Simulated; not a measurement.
## Run report: Al3Ni2, single-point calculation

System: Al3Ni2 (10 atoms in the cell).
Method: DFT, PBE, plane waves, PAW, no spin polarisation.

The structure derives from a Materials Project entry. Figures and captions count atoms from 1; the log counts them from 0 in places.

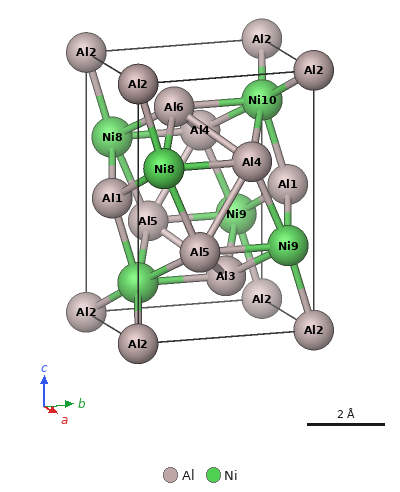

Fig. 1: The input geometry (ball-and-stick view of the cell of the calculation, seen slightly off an axis; atoms are numbered from 1 in the order of the input).

## Input file
```yaml
crystal:
  lattice:
    - [-2.0213710495, 3.5011173587, 0.0]
    - [0.0, 0.0, 4.9053659184]
    - [6.0641131485, 3.5011173587, 0.0]
  atoms:
    - { symbol: Al, position: [0.5, 0.0, 0.5] }
    - { symbol: Al, position: [0.0, 0.0, 0.0] }
    - { symbol: Al, position: [0.5, 0.6476161025, 0.1666666667] }
    - { symbol: Al, position: [0.0, 0.6476161025, 0.6666666667] }
    - { symbol: Al, position: [0.0, 0.3523838975, 0.3333333333] }
    - { symbol: Al, position: [0.5, 0.3523838975, 0.8333333333] }
    - { symbol: Ni, position: [0.5, 0.1465844896, 0.1666666667] }
    - { symbol: Ni, position: [0.0, 0.1465844896, 0.6666666667] }
    - { symbol: Ni, position: [0.0, 0.8534155104, 0.3333333333] }
    - { symbol: Ni, position: [0.5, 0.8534155104, 0.8333333333] }
basis:
  ecutwfc: 420
kpoints:
  mp_grid: { grid: [10, 8, 6] }
hamiltonian:
  xc: pbe
scf:
  occupations: { method: gaussian, width: 0.1 }
  n_extra_bands: 4
output:
  forces: true
  eigenvalues: true
  stress: true
```

Run as:
```bash
dft run input.yaml --threads 2 --pin off --max-ram 5120MiB --backend cpu --events-out ev --progress --plain --runs-dir out
```

## The program's output
```
scf.n_extra_bands = 4 over 45 filled bands (N_el = 90.0): the run solves 49 bands
Engine: dft, x86_64-unknown-linux-gnu
Pseudopotentials: kind: paw
Pseudopotential: Al, paw, valence charge 3, recommended cutoff 420 eV (normal), Al.paw
Pseudopotential: Ni, paw, valence charge 18, recommended cutoff 420 eV (normal), Ni.paw
Functional definition: PBE
  parameter kappa = 0.804
  parameter beta = 0.06672455060314922
  exchange = pbe_x(kappa = kappa, mu = beta*pi^2/3)
  correlation = pbe_c(beta = beta)
Crystal: 10 atoms, lattice volume = 138.862 Å³
Basis set: ecut = 420 eV, 2735 PW (Γ), exchange–correlation on 60×72×96 points (8 copies of the dense FFT grid, shifted against one another)
Bands: 49, of which v1, the nominal top of the filled ones, is band 45 counted from 1 (44 counted from 0)
Symmetry: 8 space group operations
Space group: P-3m1 (ITA 164), of the structure as read, at distance tolerance 5.2e-5 Å
k-points: 156 of 480
Non-local potential: Al, projectors of the file, l = 0: 2, l = 1: 2, l = 2: 1
Non-local potential: Ni, projectors of the file, l = 0: 3, l = 1: 2, l = 2: 3, l = 3: 1
PAW form: soft (Blöchl's): semilocal exchange-correlation on the pseudo side does not see the compensation charge
PAW one-centre angular grid: Al, 110 points (default); XC on 64 Gauss nodes
PAW one-centre angular grid: Ni, 590 points (default); XC on 64 Gauss nodes
Initial density: superposition of atomic densities (neutral atoms: chi_scale 0, normalization atom), corrected by the library's trained network
Initial wavefunctions: pseudopotential atomic-orbital guess
Functional: x = pbe(κ = 0.804, μ = 0.2195149727645171), c = pbe(β = 0.06672455060314922)
SCF iter   1: F=—  HF=-26590.040344 eV  |F-HF|=—  |Δ(HF+E_count)|=         —  Δρ=2.17e-3  dr2=4.71e-3  ethr=1.77e-3  ⟨swp⟩=7.1  Hψ=32367  notcnv=0
preconditioner: auto → Kerker (q_TF=auto, 2.538 Å⁻¹)  [metal: Δε(μ)=0.008 eV  Ē_g=4.779 eV  σ=0.100 eV  W_gap=0.04  n_scr=36 (ndim 8)  ℏωp=24.0 eV  f_vac=0.000  D(μ)=2.31/eV (n_scr^D=10)]
SCF iter   2: F=—  HF=-26590.040569 eV  |F-HF|=—  |Δ(HF+E_count)|=   2.25e-4  Δρ=1.30e-3  dr2=1.76e-3  ethr=5.24e-6  ⟨swp⟩=2.0  Hψ=16313  notcnv=0
SCF iter   3: F=—  HF=-26590.040468 eV  |F-HF|=—  |Δ(HF+E_count)|=   1.01e-4  Δρ=5.91e-4  dr2=6.08e-4  ethr=1.96e-6  ⟨swp⟩=2.0  Hψ=10986  notcnv=0
SCF iter   4: F=—  HF=-26590.040404 eV  |F-HF|=—  |Δ(HF+E_count)|=   6.40e-5  Δρ=2.34e-4  dr2=6.48e-5  ethr=6.75e-7  ⟨swp⟩=2.0  Hψ=11947  notcnv=0
SCF iter   5: F=—  HF=-26590.040326 eV  |F-HF|=—  |Δ(HF+E_count)|=   7.83e-5  Δρ=5.93e-5  dr2=4.43e-6  ethr=7.20e-8  ⟨swp⟩=2.4  Hψ=11522  notcnv=0
SCF iter   6: F=-26590.040325 eV  HF=-26590.040325 eV  |F-HF|=9.45e-9  |Δ(HF+E_count)|=   4.51e-7  Δρ=5.99e-6  dr2=7.33e-8  ethr=1.11e-10  ⟨swp⟩=5.2  Hψ=38018  notcnv=0
SCF 1 converged in 6 iterations: F = -26590.040325 eV  dr2 = 7.33e-8
  greatest PAW one-centre occupation: 1.000 electrons in one spin orbital (limit 2), on the Ni atom at site 9 (counted from 0), in its partial waves of l = 1
```

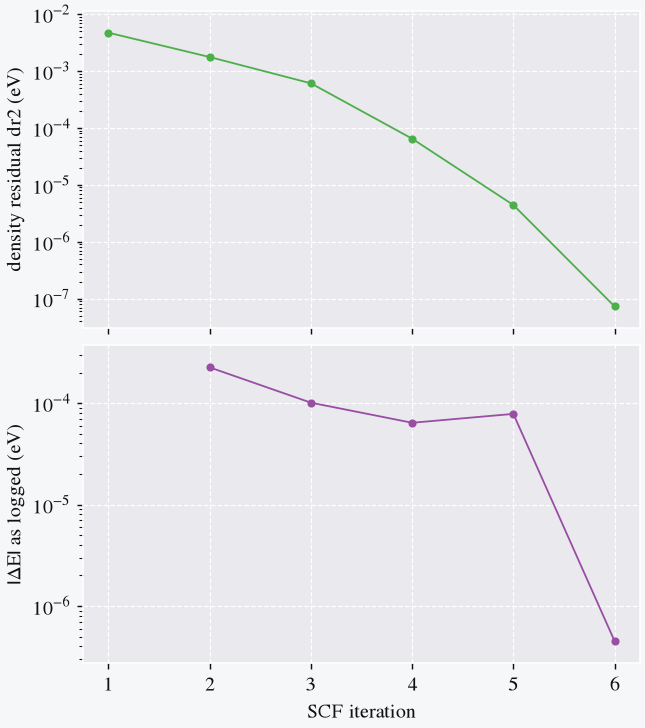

Fig. 2: Convergence of the self-consistent field: density residual dr2 and size of the energy change against the SCF iteration. The residual falls at every step.

```
SCF converged after 6 iterations
Free energy (F): -26590.040325 eV
Harris-Foulkes:  -26590.040325 eV  (|F-HF|=9.45e-9)
Internal energy: -26590.028794 eV  (E = F + TS)
E sigma→0 (E₀):  -26590.034559 eV
Entropy (-TS):   -0.011531 eV (-1.153 meV/atom)
Fermi energy:    10.982880 eV
--- Per-component energies (eV) ---
  E_band       = -1548.228537
  E_kinetic    = 1284.074151
  E_local      = -20594.579660  (includes V_loc(G=0)·N_el)
  E_nonlocal   = 2599.321828
  E_hartree    = 8956.134773
  E_xc         = -584.017575
  E_vxc        = -619.691457  (∫ρ·V_xc dr)
  E_paw        = -9326.335599  (= ΣΔE_a)
  E_vpaw       = -2129.614048  (= ΣTr[D̂ρ^β])
  E_aug_tail   = 0.001980  (compensation charges beyond the density's cutoff)
  E_ewald      = -8924.628693
  E_smearing   = -0.011531  (= −TS)
  E_closure    = 0.000000  (closes the sum)
  Σ components = -26590.040325   (vs F -26590.040325, Δ=0.00e0)
--- Forces (eV/Å), atoms counted from 1 ---
  atom   1  Al     0.00000000     0.00000000    -0.00000000
  atom   2  Al     0.00000000     0.00000000    -0.00000000
  atom   3  Al     0.00362710     0.00209411    -0.00729905
  atom   4  Al     0.00362710     0.00209411    -0.00729905
  atom   5  Al    -0.00362710    -0.00209411     0.00729905
  atom   6  Al    -0.00362710    -0.00209411     0.00729905
  atom   7  Ni     0.00480676     0.00277518    -0.00167759
  atom   8  Ni     0.00480676     0.00277518    -0.00167759
  atom   9  Ni    -0.00480676    -0.00277518     0.00167759
  atom  10  Ni    -0.00480676    -0.00277518     0.00167759
  max |Σ_I F_I| component: 3.47e-18 eV/Å
--- Stress (GPa, compression-positive) ---
       -0.022111      -0.038110      -0.000087
       -0.038110       0.021894      -0.000050
       -0.000087      -0.000050       0.121675
  P = ⅓ Tr σ = 0.0405 GPa (0.405 kbar)
--- Band table (eV; the first three rows and the last of 156) ---
  k-point 0: bands = ["-92.3385", "-92.3370", "-92.3355", "-92.3341", "-52.7668", "-52.7646", "-52.7616", "-52.7539", "-52.7372", "-52.7362", "-52.7354", "-52.7288", "-52.7202", "-52.7177", "-52.7169", "-52.7153", "0.5897", "3.3056", "3.7653", "5.8641", "6.2239", "6.4404", "7.4664", "7.5347", "7.5351", "8.0574", "8.1165", "8.1170", "8.2089", "8.6940", "8.7241", "8.7753", "8.8783", "8.9428", "8.9430", "9.0264", "9.2140", "9.3163", "9.3895", "9.3903", "9.4971", "9.4973", "9.7481", "9.7600", "12.2215", "12.2225", "12.2942", "12.9644", "13.1687"]
  k-point 1: bands = ["-92.3384", "-92.3372", "-92.3354", "-92.3341", "-52.7667", "-52.7650", "-52.7609", "-52.7545", "-52.7371", "-52.7357", "-52.7356", "-52.7293", "-52.7199", "-52.7178", "-52.7168", "-52.7154", "0.6749", "2.6448", "4.5199", "5.9160", "6.2557", "6.4372", "7.3514", "7.4931", "7.5673", "8.0146", "8.0687", "8.1345", "8.1619", "8.4941", "8.5708", "8.8113", "8.8867", "8.9245", "9.0699", "9.1059", "9.2642", "9.3139", "9.3487", "9.3848", "9.5494", "9.6545", "9.7644", "9.7834", "11.6119", "11.8719", "12.5030", "13.1100", "13.3074"]
  k-point 2: bands = ["-92.3382", "-92.3375", "-92.3350", "-92.3343", "-52.7665", "-52.7656", "-52.7594", "-52.7558", "-52.7368", "-52.7359", "-52.7342", "-52.7306", "-52.7194", "-52.7182", "-52.7165", "-52.7157", "0.9295", "1.9272", "5.4652", "6.0551", "6.3198", "6.4006", "7.1355", "7.3438", "7.6636", "7.8767", "7.9255", "8.0076", "8.1840", "8.3479", "8.5021", "8.7314", "8.8133", "8.8799", "9.1550", "9.2146", "9.2267", "9.3624", "9.3652", "9.3980", "9.6982", "9.8050", "9.8204", "10.0611", "10.6836", "11.2366", "12.9545", "13.4591", "13.5275"]
  k-point 155: bands = ["-92.3370", "-92.3370", "-92.3355", "-92.3355", "-52.7648", "-52.7648", "-52.7615", "-52.7615", "-52.7378", "-52.7378", "-52.7284", "-52.7284", "-52.7195", "-52.7195", "-52.7159", "-52.7159", "4.5951", "4.5951", "4.6261", "4.6261", "4.9048", "4.9048", "5.6053", "5.6053", "7.4828", "7.4828", "8.1283", "8.1283", "8.2050", "8.2050", "8.6085", "8.6085", "8.6528", "8.6528", "8.7170", "8.7170", "9.1525", "9.1525", "9.2992", "9.2992", "9.3378", "9.3378", "9.9713", "9.9713", "10.6723", "10.6723", "12.4875", "12.4875", "13.0596"]
```

## Results in brief

```csv
quantity,value
outcome,converged
space group (tolerance 0.01 Å),P-3m1 (164)
electrons treated,90
free energy,−26590.0403 eV
Fermi energy,10.983 eV
gap on the k-point mesh,none (metallic)
pressure,0.04 GPa
largest force (length of the vector),0.008 eV/Å
hardware,"2 threads of Intel Xeon (Granite Rapids), 32 GiB of memory available, shared host"
wall time,13 s (CPU time 26 s)
peak memory,0.97 GiB
```

Settings chosen away from the usual ones: scf.n_extra_bands set to 4. The run has no spin polarisation, so a magnetic state may lie lower.
